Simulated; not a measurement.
## V_Ca-V_C (−2) in a 48-atom cell of CaC2 (C2/c)

One charge state (−2) of a complex in CaC2 (C2/c), run in a cell of 48 host atoms with 1 Ca and 1 C taken out.

Program: an electronic-structure code. Level of theory: plane-wave PAW DFT, LDA; relaxation and single points of a defect supercell at fixed charge in a uniform background. Results are calculated unless marked as measured.

**1. Starting point**

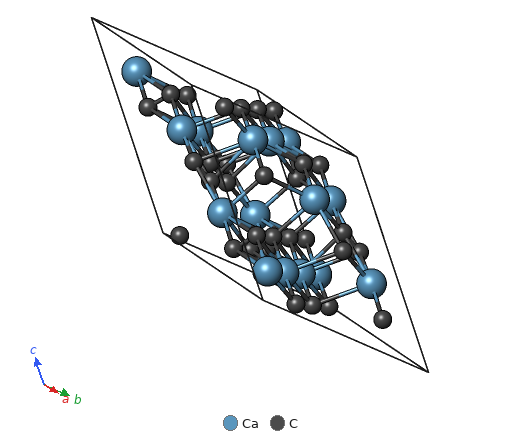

The starting structure, seen slightly off an axis (calcium blue, carbon dark grey). Bonds to atoms that aren't drawn are left out.

The cell holds 46 atoms: 15 Ca and 31 C. Cell: a = 11.580 Å, b = 9.185 Å, c = 11.580 Å, α = 104.6°, β = 139.5°, γ = 92.9°. It derives from CaC2 (space group C2/c). Nearest the centre at fractional (0.626, 0.477, 0.759): C23 at 2.46 Å, C36 at 2.66 Å, C19 at 2.75 Å, C34 at 2.80 Å, C20 at 2.92 Å, Ca13 at 2.96 Å, C44 at 3.00 Å, Ca14 at 3.16 Å. The cell carries charge −2.

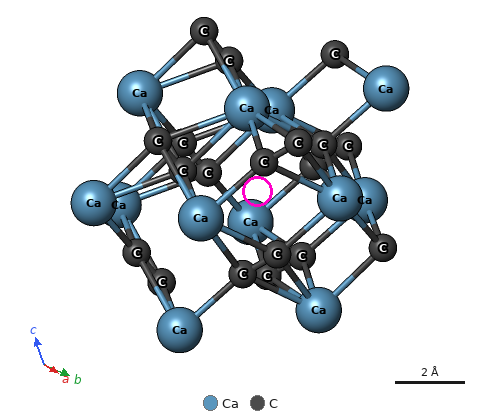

The atoms within 5 Å of the centre. A ring marks the centre wherever it is empty.

Screening for the image-charge correction: ε∞ = principal values (3.92, 4.40, 4.47), ε0 = principal values (8.51, 8.80, 9.54), computed on the host (DFPT, LDA).

The cell's shortest repeat is 8.0 Å.

The total moment is held at 2 μB.

**2. Geometry, LDA**

The atoms start from small random displacements. Forces are taken at the zone centre alone. The cell holds 2 electrons more than the neutral one, with a uniform background that keeps it neutral on the whole. The moment is locked at 2 μB to get this spin state; other moments, where tried, are runs of their own.

qm2_M2.relax/input.yaml reads:

```yaml
crystal:
  lattice:
    - [-8.45999649, 4.00844986, 6.81622044]
    - [4.38291932, -4.00844986, 7.0059707]
    - [8.45999649, 4.00844986, -6.81622044]
  atoms:
    - { symbol: Ca, position: [0.04140004, 0.125, 0.41640004] }
    - { symbol: Ca, position: [0.04140004, 0.625, 0.91640004] }
    - { symbol: Ca, position: [0.29140004, 0.375, 0.91640004] }
    - { symbol: Ca, position: [0.29140004, 0.875, 0.41640004] }
    - { symbol: Ca, position: [0.54140004, 0.125, 0.91640004] }
    - { symbol: Ca, position: [0.54140004, 0.625, 0.41640004] }
    - { symbol: Ca, position: [0.79140004, 0.375, 0.41640004] }
    - { symbol: Ca, position: [0.79140004, 0.875, 0.91640004] }
    - { symbol: Ca, position: [0.20859996, 0.125, 0.08359996] }
    - { symbol: Ca, position: [0.20859996, 0.625, 0.58359996] }
    - { symbol: Ca, position: [0.45859996, 0.875, 0.08359996] }
    - { symbol: Ca, position: [0.70859996, 0.125, 0.58359996] }
    - { symbol: Ca, position: [0.70859996, 0.625, 0.08359996] }
    - { symbol: Ca, position: [0.95859996, 0.375, 0.08359996] }
    - { symbol: Ca, position: [0.95859996, 0.875, 0.58359996] }
    - { symbol: C, position: [0.2109243, 0.42379847, 0.07352491] }
    - { symbol: C, position: [0.2109243, 0.92379847, 0.57352491] }
    - { symbol: C, position: [0.4609243, 0.17379847, 0.07352491] }
    - { symbol: C, position: [0.4609243, 0.67379847, 0.57352491] }
    - { symbol: C, position: [0.7109243, 0.42379847, 0.57352491] }
    - { symbol: C, position: [0.7109243, 0.92379847, 0.07352491] }
    - { symbol: C, position: [0.9609243, 0.17379847, 0.57352491] }
    - { symbol: C, position: [0.9609243, 0.67379847, 0.07352491] }
    - { symbol: C, position: [0.14972644, 0.07620153, 0.28712583] }
    - { symbol: C, position: [0.14972644, 0.57620153, 0.78712583] }
    - { symbol: C, position: [0.39972644, 0.32620153, 0.78712583] }
    - { symbol: C, position: [0.39972644, 0.82620153, 0.28712583] }
    - { symbol: C, position: [0.64972644, 0.07620153, 0.78712583] }
    - { symbol: C, position: [0.64972644, 0.57620153, 0.28712583] }
    - { symbol: C, position: [0.89972644, 0.32620153, 0.28712583] }
    - { symbol: C, position: [0.89972644, 0.82620153, 0.78712583] }
    - { symbol: C, position: [0.10027356, 0.17379847, 0.21287417] }
    - { symbol: C, position: [0.10027356, 0.67379847, 0.71287417] }
    - { symbol: C, position: [0.35027356, 0.42379847, 0.71287417] }
    - { symbol: C, position: [0.35027356, 0.92379847, 0.21287417] }
    - { symbol: C, position: [0.60027356, 0.17379847, 0.71287417] }
    - { symbol: C, position: [0.60027356, 0.67379847, 0.21287417] }
    - { symbol: C, position: [0.85027356, 0.42379847, 0.21287417] }
    - { symbol: C, position: [0.85027356, 0.92379847, 0.71287417] }
    - { symbol: C, position: [0.0390757, 0.32620153, 0.92647509] }
    - { symbol: C, position: [0.0390757, 0.82620153, 0.42647509] }
    - { symbol: C, position: [0.2890757, 0.07620153, 0.92647509] }
    - { symbol: C, position: [0.2890757, 0.57620153, 0.42647509] }
    - { symbol: C, position: [0.5390757, 0.32620153, 0.42647509] }
    - { symbol: C, position: [0.5390757, 0.82620153, 0.92647509] }
    - { symbol: C, position: [0.7890757, 0.07620153, 0.42647509] }
  host:
    repeats: [1, 1, 1]
    atoms:
      - { symbol: Ca, position: [0.04140004, 0.125, 0.41640004] }
      - { symbol: Ca, position: [0.04140004, 0.625, 0.91640004] }
      # ... 46 more atoms of the perfect host
total_charge: -2
basis:
  ecutwfc: 420
  xc_grid: 2
hamiltonian:
  xc: lda
kpoints:
  mp_grid: { grid: [1, 1, 1] }
magnetization:
  spin_polarized: true
  initial_magnetization: 2
  spin_locking: { lock_magnetization: hard }
scf:
  occupations: { method: fixed }
  max_iter: 100
output:
  forces: true
  charged_corrections:
    epsilon: [[3.98, 0.0, 0.16], [0.0, 4.47, 0.0], [0.16, 0.0, 4.34]]
    static_epsilon: [[8.94, 0.0, -0.29], [0.0, 8.51, 0.0], [-0.29, 0.0, 9.4]]
    defect_position: [0.626229, 0.477424, 0.758711]
relax:
  f_tol: 0.02
  max_steps: 80
  random_displacement: { seed: 8537 }
checkpoint:
  write: "../qm2_M2.relax.run"
  compress: false
  write_wavefunctions: true
  write_every: 100000
```

On the command line:

```bash
dft run input.yaml --threads 4 --pin off --max-ram 6594MiB --backend cpu --events-out ev --progress --plain --runs-dir out
```

Numbers of over 12 decimals in the logs are rounded to 6 here.

Output:

```text
[... repeated set-up lines and file paths are left out, and long positions are rounded to six places ...]
Engine: dft, aarch64-unknown-linux-gnu
Pseudopotentials: kind: paw
Pseudopotential: Ca, paw, valence charge 10, recommended cutoff 420 eV (normal), Ca.paw
Pseudopotential: C, paw, valence charge 4, recommended cutoff 420 eV (normal), C.paw
Functional definition: SPW92
  exchange = slater_x
  correlation = pw_c
Crystal: 46 atoms, lattice volume = 714.670 Å³
Basis set: ecut = 420 eV, 13973 PW (Γ), exchange–correlation on 160×128×160 points (8 copies of the dense FFT grid, shifted against one another)
Bands: 185, of which v1, the nominal top of the filled ones, is band 138 counted from 1 (137 counted from 0)
Symmetry: 1 space group operations
k-points: 1
Non-local potential: Ca, projectors of the file, l = 0: 3, l = 1: 2, l = 2: 2
Non-local potential: C, projectors of the file, l = 0: 2, l = 1: 2, l = 2: 1
PAW form: soft (Blöchl's): semilocal exchange-correlation on the pseudo side does not see the compensation charge
PAW frozen core: Ca, regenerated for the run's functional, and the local potential with it (the file was generated under x = pbe(κ = 0.804, μ = 0.219515), c = pbe(β = 0.066725))
PAW frozen core: C, regenerated for the run's functional, and the local potential with it (the file was generated under x = pbe(κ = 0.804, μ = 0.219515), c = pbe(β = 0.066725))
PAW one-centre angular grid: Ca, 110 points (default); XC on 64 Gauss nodes
PAW one-centre angular grid: C, 110 points (default); XC on 64 Gauss nodes
Initial density: superposition of atomic densities (chi_scale 0.1, normalization cell, long waves kept (reshape's long-wave potential 0.18 eV rms))
Starting moments: Σ|m| = 2 μB on 46 of 46 sites
Initial wavefunctions: pseudopotential atomic-orbital guess
Functional: x = slater, c = lda
SCF iter   1: F=—  HF=-34109.036680 eV  |F-HF|=—  |Δ(HF+E_count)|=         —  Δρ=4.52e-2 (↑4.33e-2 ↓4.52e-2)  dr2=4.64e1  dr2_m=7.14e-1  M=2.000 μB ∫|m|=2.045 μB  β_m=0.30  ethr=3.10e-3  ⟨swp⟩=4.0  Hψ=1102  notcnv=0  defer=86
preconditioner: auto → Resta (q_TF=auto, 2.328 Å⁻¹)  ε∞=3.0  [insulator: Δε(μ)=0.033 eV  Ē_g=15.360 eV  n_scr=146 (ndim 8)  ℏωp=21.8 eV  f_vac=0.004  ε∞_Penn≈3.0]
spin=Collinear: Resta preconditioning applied to the charge; magnetization (m = ρ↑ − ρ↓) channel mixes plain (no charge-response kernel on spin).
SCF iter   2: F=—  HF=-34099.650028 eV  |F-HF|=—  |Δ(HF+E_count)|=    9.39e0  Δρ=2.95e-2 (↑2.81e-2 ↓2.95e-2)  dr2=1.78e1  dr2_m=3.92e-1  M=2.000 μB ∫|m|=2.049 μB  β_m=0.54  ethr=3.10e-3  ⟨swp⟩=2.0  Hψ=548  notcnv=0  defer=88
SCF iter   3: F=—  HF=-34094.325423 eV  |F-HF|=—  |Δ(HF+E_count)|=    5.32e0  Δρ=1.29e-2 (↑6.00e-3 ↓1.29e-2)  dr2=3.64e0  dr2_m=3.18e-1  M=2.000 μB ∫|m|=3.712 μB  β_m=0.59  ethr=3.10e-3  ⟨swp⟩=3.0  Hψ=572  notcnv=0  defer=85
SCF iter   4: F=—  HF=-34094.234478 eV  |F-HF|=—  |Δ(HF+E_count)|=   9.09e-2  Δρ=6.61e-3 (↑6.61e-3 ↓6.44e-3)  dr2=2.68e0  dr2_m=3.72e-2  M=2.000 μB ∫|m|=2.119 μB  β_m=0.51  ethr=1.32e-3  ⟨swp⟩=2.5  Hψ=522  notcnv=0  defer=88
SCF iter   5: F=—  HF=-34093.954102 eV  |F-HF|=—  |Δ(HF+E_count)|=   2.80e-1  Δρ=6.21e-3 (↑2.62e-3 ↓6.21e-3)  dr2=5.43e-1  dr2_m=8.51e-2  M=2.000 μB ∫|m|=3.508 μB  β_m=0.53  ethr=9.71e-4  ⟨swp⟩=2.5  Hψ=517  notcnv=0  defer=87
SCF iter   6: F=—  HF=-34093.959021 eV  |F-HF|=—  |Δ(HF+E_count)|=   4.92e-3  Δρ=4.44e-3 (↑1.11e-3 ↓4.44e-3)  dr2=3.89e-1  dr2_m=3.84e-2  M=2.000 μB ∫|m|=3.577 μB  β_m=0.64  ethr=1.97e-4  ⟨swp⟩=2.0  Hψ=472  notcnv=0  defer=90
SCF iter   7: F=—  HF=-34093.946814 eV  |F-HF|=—  |Δ(HF+E_count)|=   1.22e-2  Δρ=1.65e-3 (↑3.65e-4 ↓1.65e-3)  dr2=2.19e-2  dr2_m=4.71e-3  M=2.000 μB ∫|m|=3.274 μB  β_m=0.66  ethr=1.41e-4  ⟨swp⟩=2.0  Hψ=352  notcnv=0  defer=90
SCF iter   8: F=—  HF=-34093.948729 eV  |F-HF|=—  |Δ(HF+E_count)|=   1.91e-3  Δρ=1.06e-3 (↑2.01e-4 ↓1.06e-3)  dr2=1.04e-2  dr2_m=2.01e-3  M=2.000 μB ∫|m|=3.213 μB  β_m=0.83  ethr=7.92e-6  ⟨swp⟩=2.0  Hψ=465  notcnv=0  defer=90
SCF iter   9: F=—  HF=-34093.952120 eV  |F-HF|=—  |Δ(HF+E_count)|=   3.39e-3  Δρ=8.29e-4 (↑4.71e-4 ↓8.29e-4)  dr2=1.92e-2  dr2_m=7.40e-4  M=2.000 μB ∫|m|=3.315 μB  β_m=0.62  ethr=3.77e-6  ⟨swp⟩=2.5  Hψ=444  notcnv=0  defer=90
SCF iter  10: F=—  HF=-34093.950019 eV  |F-HF|=—  |Δ(HF+E_count)|=   2.10e-3  Δρ=3.01e-4 (↑7.59e-5 ↓3.01e-4)  dr2=1.63e-3  dr2_m=1.35e-4  M=2.000 μB ∫|m|=3.281 μB  β_m=0.77  ethr=3.77e-6  ⟨swp⟩=2.0  Hψ=426  notcnv=0  defer=88
SCF iter  11: F=—  HF=-34093.949530 eV  |F-HF|=—  |Δ(HF+E_count)|=   4.89e-4  Δρ=1.26e-4 (↑4.60e-5 ↓1.26e-4)  dr2=2.46e-4  dr2_m=2.43e-5  M=2.000 μB ∫|m|=3.265 μB  β_m=0.81  ethr=5.92e-7  ⟨swp⟩=2.0  Hψ=455  notcnv=0  defer=84
SCF iter  12: F=—  HF=-34093.949549 eV  |F-HF|=—  |Δ(HF+E_count)|=   1.96e-5  Δρ=5.28e-5 (↑4.22e-5 ↓5.28e-5)  dr2=8.88e-5  dr2_m=1.76e-6  M=2.000 μB ∫|m|=3.258 μB  β_m=0.67  ethr=8.93e-8  ⟨swp⟩=2.0  Hψ=488  notcnv=0  defer=85
SCF iter  13: F=-34093.949535 eV  HF=-34093.949536 eV  |F-HF|=1.48e-6  |Δ(HF+E_count)|=   1.32e-5  Δρ=1.38e-5 (↑1.16e-5 ↓1.38e-5)  dr2=4.96e-6  dr2_m=3.26e-7  M=2.000 μB ∫|m|=3.259 μB  ethr=3.62e-9  ⟨swp⟩=2.5  Hψ=1099  notcnv=0
SCF 1 converged in 13 iterations: F = -34093.949535 eV  dr2 = 4.96e-6
  greatest PAW one-centre occupation: 0.996 electrons in one spin orbital (limit 2), on the Ca atom at site 1 (counted from 0), in its partial waves of l = 0
relax step   1: F+E_penalty+E_count = -34093.94953467 eV  Δ(F+E_penalty+E_count) = +0.000e0 eV  max|allowed force component| = 9.125e0 eV/Å  Δτ_max = 0.0000 Å  (13 SCF iters, dr2 threshold 1.00e-5 eV, accepted)
[... the SCF cycles and remarks between the steps are left out from here to the last step ...]
relax step   2: F+E_penalty+E_count = -34096.98496168 eV  Δ(F+E_penalty+E_count) = -3.035e0 eV  max|allowed force component| = 1.138e0 eV/Å  Δτ_max = 0.1948 Å  (9 SCF iters, dr2 threshold 1.00e-4 eV, accepted)
relax step   3: F+E_penalty+E_count = -34097.25770437 eV  Δ(F+E_penalty+E_count) = -2.727e-1 eV  max|allowed force component| = 5.438e-1 eV/Å  Δτ_max = 0.2000 Å  (8 SCF iters, dr2 threshold 8.10e-5 eV, accepted)
relax step   4: F+E_penalty+E_count = -34097.29095909 eV  Δ(F+E_penalty+E_count) = -3.325e-2 eV  max|allowed force component| = 4.737e-1 eV/Å  Δτ_max = 0.2000 Å  (8 SCF iters, dr2 threshold 1.85e-5 eV, accepted)
relax step   5: F+E_penalty+E_count = -34097.33257349 eV  Δ(F+E_penalty+E_count) = -4.161e-2 eV  max|allowed force component| = 1.430e-1 eV/Å  Δτ_max = 0.1780 Å  (8 SCF iters, dr2 threshold 5.12e-5 eV, accepted)
relax step   6: F+E_penalty+E_count = -34097.33745624 eV  Δ(F+E_penalty+E_count) = -4.883e-3 eV  max|allowed force component| = 5.480e-2 eV/Å  Δτ_max = 0.0640 Å  (8 SCF iters, dr2 threshold 1.87e-6 eV, accepted)
relax step   7: F+E_penalty+E_count = -34097.33970075 eV  Δ(F+E_penalty+E_count) = -2.245e-3 eV  max|allowed force component| = 3.266e-2 eV/Å  Δτ_max = 0.0451 Å  (9 SCF iters, accepted)
relax step   8: F+E_penalty+E_count = -34097.34112479 eV  Δ(F+E_penalty+E_count) = -1.424e-3 eV  max|allowed force component| = 3.492e-2 eV/Å  Δτ_max = 0.0403 Å  (9 SCF iters, accepted)
relax step   9: F+E_penalty+E_count = -34097.34098827 eV  Δ(F+E_penalty+E_count) = +1.365e-4 eV  max|allowed force component| = 4.306e-2 eV/Å  Δτ_max = 0.0322 Å  (9 SCF iters, dr2 threshold 4.33e-7 eV, rejected (line search))
relax step  10: F+E_penalty+E_count = -34097.34242140 eV  Δ(F+E_penalty+E_count) = -1.297e-3 eV  max|allowed force component| = 3.143e-2 eV/Å  Δτ_max = 0.0156 Å  (9 SCF iters, accepted)
relax step  11: F+E_penalty+E_count = -34097.34247874 eV  Δ(F+E_penalty+E_count) = -5.733e-5 eV  max|allowed force component| = 1.197e-2 eV/Å  Δτ_max = 0.0026 Å  (6 SCF iters, dr2 threshold 8.00e-7 eV, accepted)
iter 1 solved again at ethr=3.94e-11 eV; its pass at ethr=3.10e-3 eV (dr2=1.09e-7 eV) is discarded
SCF iter   1: F=—  HF=-34097.342479 eV  |F-HF|=—  |Δ(HF+E_count)|=         —  Δρ=1.92e-6 (↑1.71e-6 ↓1.92e-6)  dr2=1.08e-7  dr2_m=5.49e-9  M=2.000 μB ∫|m|=3.048 μB  β_m=0.30  ethr=3.94e-11  ⟨swp⟩=1.0  Hψ=862  notcnv=0  defer=84
SCF iter   2: F=-34097.342479 eV  HF=-34097.342479 eV  |F-HF|=1.41e-8  |Δ(HF+E_count)|=   1.15e-8  Δρ=1.23e-6 (↑9.83e-7 ↓1.23e-6)  dr2=3.25e-8  dr2_m=3.11e-9  M=2.000 μB ∫|m|=3.048 μB  ethr=3.62e-11  ⟨swp⟩=1.5  Hψ=815  notcnv=0
SCF 12 converged in 2 iterations: F = -34097.342479 eV  dr2 = 3.25e-8
relax step  12: F+E_penalty+E_count = -34097.34247878 eV  Δ(F+E_penalty+E_count) = -4.325e-8 eV  max|allowed force component| = 1.197e-2 eV/Å  Δτ_max = 0.0000 Å  (2 SCF iters, accepted)
NSCF: frozen V_eff on 1 k-points
the band table was solved once a step of the walk had ended and its energy, with any forces and stress, was formed, with the checks that follow a solve (1955 applications of the Hamiltonian). They found nothing against the state; [...]
SCF converged after 2 iterations
Magnetization: 2.0000 μB (139.0000 up, 137.0000 down)
Absolute magnetization: 3.0568 μB (∫|ρ↑−ρ↓|, with the PAW one-centre terms)
Spin contamination: 0.5098 ħ² per cell (⟨S²⟩ above its minimum at these occupations)
Per-site moments (μB) at R_I (Å): [(-0.0068084, 1.039252), (0.019802, 1.019025), (-0.00878156, 1.033823), [... 43 left out ...]
Free energy (F): -34097.342479 eV
Harris-Foulkes:  -34097.342479 eV  (|F-HF|=1.41e-8)
Internal energy: -34097.342479 eV  (E = F + TS)
E sigma→0 (E₀):  -34097.342479 eV
Fermi energy:    5.814507 (↑ 4.768069, ↓ 5.814507) eV
--- Per-component energies (eV) ---
  E_band       = -2256.963032
  E_kinetic    = 6892.005300
  E_local      = -15327.480668  (includes V_loc(G=0)·N_el)
  E_nonlocal   = 1915.776241
  E_hartree    = 4926.478040
  E_xc         = -3503.207227
  E_vxc        = -4382.936703  (∫ρ·V_xc dr)
  E_paw        = -15077.467296  (= ΣΔE_a)
  E_vpaw       = -1207.281232  (= ΣTr[D̂ρ^β])
  E_aug_tail   = 0.000167  (compensation charges beyond the density's cutoff)
  E_ewald      = -13929.642330
  E_core_change = 6.195294  (= ΣΔE_core)
  E_smearing   = -0.000000  (= −TS)
  E_closure    = 0.000000  (closes the sum)
  E_deformation_potential = -28.802419  (in the stress; not in F)
  Σ components = -34097.342479   (vs F -34097.342479, Δ=0.00e0)
--- Forces (eV/Å), atoms counted from 1 ---
  atom   1  Ca     0.00235103     0.00089183     0.00042136
  atom   2  Ca     0.00113137     0.00223085     0.00153920
  [... 10 atoms left out ...]
  atom  13  Ca    -0.00117367     0.00017673     0.00081735
  atom  14  Ca    -0.00110861     0.00012648    -0.00066156
  [... 4 atoms left out ...]
  atom  19  C     -0.00114534     0.00168606    -0.00059461
  atom  20  C      0.00275888     0.00435037     0.00437699
  [... 2 atoms left out ...]
  atom  23  C     -0.00022081     0.00049157    -0.00138718
  [... 2 atoms left out ...]
  atom  26  C      0.00180153    -0.00189419     0.00238719
  [... 7 atoms left out ...]
  atom  34  C     -0.00126168     0.00388306    -0.00073726
  [... 1 atom left out ...]
  atom  36  C     -0.00291647    -0.00394967     0.00774647
  [... 6 atoms left out ...]
  atom  43  C     -0.00029773    -0.00206461    -0.00084414
  atom  44  C     -0.00045654    -0.00567300    -0.00243077
  [... 2 atoms left out ...]
  max |Σ_I F_I| component: 3.45e-5 eV/Å
--- Charged-cell corrections in eV (Makov–Payne, q = -2.000 e, ε = [[8.940, 0.000, -0.290], [0.000, 8.510, 0.000], [-0.290, 0.000, 9.400]]) ---
  F (periodic)     = -34097.342479  (uncorrected; the corrections below are reported, never added to it)
  E_corr1          = +1.006554  (monopole, q²α_M/2ε̄L, of the cell on which ε is isotropic)
  F Makov-Payne    = -34096.335925  (F + E_corr1; no measured alignment; for a localised charge, not one spread in a band: unchecked)
  no potential alignment in this run, which stands beside a crystal: run the host's input off dft write-host-input, and read the two finished runs by dft place-levels (neither reads a slab, a wire or a sheet, whose cell leaves a vacuum)
--- Band table (eV) ---
  k-point 0 ↑: bands = ["-33.7338", "-33.7043", "-33.6483", "-33.6407", [... 177 left out ...] "11.0123", "11.0653", "11.1312", "11.1723"]
  k-point 0 ↓: bands = ["-33.7113", "-33.6806", "-33.6484", "-33.6398", [... 177 left out ...] "11.0569", "11.0860", "11.1608", "11.1998"]
--- Relaxed structure (12 steps of the walk, 11 accepted, 0 SCFs on fresh bases) ---
  F+E_penalty+E_count = -34097.34247878 eV   max|allowed force component| = 1.197e-2 eV/Å
  atoms:
    - { symbol: Ca, position: [0.055667, 0.134524, 0.422742] }
    - { symbol: Ca, position: [0.040077, 0.629182, 0.920243] }
    [... 10 atoms left out ...]
    - { symbol: Ca, position: [0.705064, 0.621646, 0.073428] }
    - { symbol: Ca, position: [0.947469, 0.368001, 0.070174] }
    [... 4 atoms left out ...]
    - { symbol: C, position: [0.446142, 0.683398, 0.564908] }
    - { symbol: C, position: [0.722567, 0.425860, 0.580062] }
    [... 2 atoms left out ...]
    - { symbol: C, position: [0.935481, 0.666577, 0.065107] }
    [... 2 atoms left out ...]
    - { symbol: C, position: [0.398551, 0.325174, 0.795422] }
    [... 7 atoms left out ...]
    - { symbol: C, position: [0.351449, 0.429980, 0.731921] }
    [... 1 atom left out ...]
    - { symbol: C, position: [0.639021, 0.127572, 0.713914] }
    [... 6 atoms left out ...]
    - { symbol: C, position: [0.277267, 0.580696, 0.406626] }
    - { symbol: C, position: [0.552926, 0.326636, 0.418807] }
    [... 2 atoms left out ...]
```

Elapsed: 66 s, on 4 threads of Arm Neoverse V2, shared host; peak memory 1.1 GiB.

(Part 1 of 2 ends here.)

[Logs are printed without paths, hosts, clocks, repeated set-up lines and the standing remarks that a program may print on its own settings, such as how far it seeks lower states.]

[Hosts, paths, dates, database ids (printed as entryN), source tags and the programs' standing remarks are cut or masked in the printed files.]

[A defect's name tells the site on which it was built; relaxed atoms can leave that site.]

[For some hosts the program warned that the k-mesh of the response run may be too coarse for force constants and the static dielectric constant; such warnings are not shown here.]
